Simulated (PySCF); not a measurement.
**SiH3Cl (SMILES [SiH3]Cl) at BHLYP/aug-cc-pVDZ**

Aim: the energy change on altering one bond length of SiH3Cl at BHLYP/aug-cc-pVDZ, from 2 runs. 

The calculation is run with PySCF 2.14.0.

3 further runs of the same task are left out: 3 set aside as unsound or not needed. Runs told in other sessions of the task aren't counted.

**Measured values to compare with.**

NIST CCCBDB quotes, for the gas: dipole moment 1.31 D.

The runs below are set against these values where they give the same quantity.

### 1 The structure to begin with

The species is SiH3Cl (5 atoms), meant as a singlet with charge 0. SMILES: `[SiH3]Cl`. The coordinates come from a PBE0-D4/def2-TZVP relaxation.

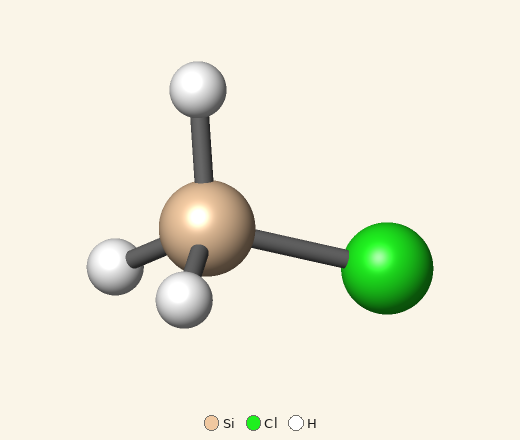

Viewed from a chosen angle; silicon light orange, chlorine green, hydrogen white.

### 2 A single-point energy at BHLYP/aug-cc-pVDZ

The input, job.py:

```python
from pyscf import gto, dft

system = gto.M(
    atom='''
Si    -0.211649     0.035149    -0.058393
Cl     3.473884    -0.970374     0.623421
H     -1.796941    -0.922753     2.039203
H     -1.010437    -1.106813    -2.484801
H     -0.360560     2.825896    -0.197854
''',
    unit='bohr',
    verbose=4,
    charge=0,
    basis='aug-cc-pvdz',
    spin=0,
    max_memory=1860,
)

mf = dft.RKS(system)
mf.xc = 'bhandhlyp'
mf.conv_tol = 1e-10
mf.grids.level = 5
mf.kernel()
if not mf.converged:
    mf = mf.newton().run(mf.mo_coeff, mf.mo_occ)

energy = mf.e_tot
print('E = %.10f Eh' % energy)
```

Launch:

```console
$ OMP_NUM_THREADS=1 python job.py
```

Output:

```text
PySCF version 2.14.0

[INPUT] num. atoms = 5
[INPUT] num. electrons = 34
[INPUT] charge = 0
[INPUT] spin (= nelec alpha-beta = 2S) = 0
[INPUT] symmetry False subgroup None
[INPUT] Mole.unit = bohr
[INPUT] Symbol           X                Y                Z      unit          X                Y                Z       unit  Magmom
[INPUT]  1 Si    -0.111999827514   0.018600049787  -0.030900244877 AA   -0.211649000000   0.035149000000  -0.058393000000 Bohr   0.0
[INPUT]  2 Cl     1.838300246180  -0.513499806869   0.329900186009 AA    3.473884000000  -0.970374000000   0.623421000000 Bohr   0.0
[INPUT]  3 H     -0.950900226568  -0.488299858908   1.079099756040 AA   -1.796941000000  -0.922753000000   2.039203000000 Bohr   0.0
[INPUT]  4 H     -0.534700233470  -0.585700216350  -1.314900062871 AA   -1.010437000000  -1.106813000000  -2.484801000000 Bohr   0.0
[INPUT]  5 H     -0.190800135169   1.495399763630  -0.104699827889 AA   -0.360560000000   2.825896000000  -0.197854000000 Bohr   0.0

nuclear repulsion = 86.3372142270091
number of shells = 31
number of NR pGTOs = 133
number of NR cGTOs = 81
basis = aug-cc-pvdz
ecp = {}

******** <class 'pyscf.dft.rks.RKS'> ********
method = RKS
initial guess = minao
damping factor = 0
level_shift factor = 0
DIIS = <class 'pyscf.scf.diis.CDIIS'>
diis_start_cycle = 1
diis_space = 8
diis_damp = 0
SCF conv_tol = 1e-10
SCF conv_tol_grad = None
SCF max_cycles = 50
direct_scf = True
direct_scf_tol = 1e-13
XC library pyscf.dft.libxc version 7.0.0
    S. Lehtola, C. Steigemann, M. J.T. Oliveira, and M. A.L. Marques.,  SoftwareX 7, 1–5 (2018)
XC functionals = bhandhlyp
    Defined through Gaussian implementation.
radial grids:
    Treutler-Ahlrichs [JCP 102, 346 (1995); DOI:10.1063/1.469408] (M4) radial grids

becke partition: Becke, JCP 88, 2547 (1988); DOI:10.1063/1.454033
pruning grids: <function nwchem_prune>
grids dens level: 5
symmetrized grids: False
atomic radii adjust function: <function treutler_atomic_radii_adjust>
small_rho_cutoff = 0
Set gradient conv threshold to 1e-05
Initial guess from minao.
tot grids = 157224
init E= -751.447748476539
  HOMO = -0.364326673597801  LUMO = -0.0206008849708765  gap/eV = 9.35326
cycle= 1 E= -751.517512742896  delta_E= -0.0698  |g|= 0.223  |ddm|= 1.74
  HOMO = -0.355980976704594  LUMO = -0.00247496925901558  gap/eV = 9.61939
cycle= 2 E= -751.525633613558  delta_E= -0.00812  |g|= 0.17  |ddm|= 0.435
  HOMO = -0.378780445221115  LUMO = 0.00516961328038601  gap/eV = 10.44781
cycle= 3 E= -751.534628407927  delta_E= -0.00899  |g|= 0.0117  |ddm|= 0.18
  HOMO = -0.376947525807514  LUMO = 0.00627004602360337  gap/eV = 10.42788
cycle= 4 E= -751.534682705277  delta_E= -5.43e-05  |g|= 0.00211  |ddm|= 0.0402
  HOMO = -0.377406140256881  LUMO = 0.00604045257707853  gap/eV = 10.43411
cycle= 5 E= -751.534684273178  delta_E= -1.57e-06  |g|= 0.000263  |ddm|= 0.00479
  HOMO = -0.377323599388515  LUMO = 0.00605027013447756  gap/eV = 10.43213
cycle= 6 E= -751.534684305112  delta_E= -3.19e-08  |g|= 0.000102  |ddm|= 0.000809
  HOMO = -0.377344779444812  LUMO = 0.00604546950420026  gap/eV = 10.43258
cycle= 7 E= -751.534684308713  delta_E= -3.6e-09  |g|= 1.59e-05  |ddm|= 0.000106
  HOMO = -0.377344832918793  LUMO = 0.00604639612359659  gap/eV = 10.43261
cycle= 8 E= -751.534684308873  delta_E= -1.6e-10  |g|= 1.37e-06  |ddm|= 3.3e-05
  HOMO = -0.377344947519587  LUMO = 0.00604629659026479  gap/eV = 10.43261
cycle= 9 E= -751.534684308871  delta_E= 1.82e-12  |g|= 1.75e-07  |ddm|= 4.24e-06
  HOMO = -0.377344955862017  LUMO = 0.00604632368975944  gap/eV = 10.43261
Extra cycle  E= -751.534684308877  delta_E= -5.68e-12  |g|= 5.51e-08  |ddm|= 4.2e-07
converged SCF energy = -751.534684308877
E = -751.5346843089 Eh
```

Run time: 8.1 s. Hardware: 1 thread of Arm Neoverse V2, shared host; peak memory 0.39 GiB.

### 3 The distorted shape

The input, input.py:

```python
from pyscf import gto, dft

mol = gto.M(
    atom='''
Si    -0.017442    -1.753530     0.057658
Cl     1.932858    -2.285630     0.418458
H     -0.856342    -2.260430     1.167658
H     -0.440142    -2.357830    -1.226342
H     -0.190800     1.495400    -0.104700
''',
    basis='aug-cc-pvdz',
    charge=0,
    max_memory=1860,
    spin=0,
    verbose=3,
)

mf = dft.RKS(mol)
mf.xc = 'bhandhlyp'
mf.grids.level = 5
mf.conv_tol = 1e-10
mf.kernel()
if not mf.converged:
    mf = mf.newton().run(mf.mo_coeff, mf.mo_occ)

e_tot = mf.e_tot
print('E = %.10f Eh' % e_tot)
```

Launch:

```console
$ OMP_NUM_THREADS=1 python input.py
```

Output:

```text
converged SCF energy = -751.356136456302
E = -751.3561364563 Eh
```

Run time: 8.7 s. Hardware: 1 thread of Arm Neoverse V2, shared host; peak memory 0.39 GiB.

### 4 Outcome

Level: BHLYP/aug-cc-pVDZ.

| quantity | value |
| --- | --- |
| first shape: total energy | -751.53468 Eh |
| first shape: dipole moment | 1.47 D |
| first shape: HOMO energy | -10.27 eV |
| first shape: LUMO energy | 0.16 eV |
| first shape: HOMO–LUMO gap | 10.43 eV |
| distorted shape: total energy | -751.35614 Eh |
| distorted shape: dipole moment | 2.71 D |
| distorted shape: HOMO energy | -7.40 eV |
| distorted shape: LUMO energy | -3.36 eV |
| distorted shape: HOMO–LUMO gap | 4.03 eV |
| energy change with the Si1–H5 bond stretched from 1.481 to 3.258 Å | 4.859 eV |

What this shows: With the Si1–H5 bond stretched from 1.481 to 3.258 Å the energy rises by 4.86 eV (112 kcal/mol). The first shape isn't relaxed at this level, so the change isn't measured from a minimum. A restricted reference can't describe the breaking bond well at this length. Mulliken charges (first shape) run from -0.40 on Cl2 to +0.16 on H4; in a basis this large or diffuse they mean little. The measured dipole moment is 1.31 D (NIST CCCBDB); the computed value is 0.16 D (12 %) too high. Mulliken charges (distorted shape) run from -0.33 on Cl2 to +0.18 on H4; in a basis this large or diffuse they mean little.
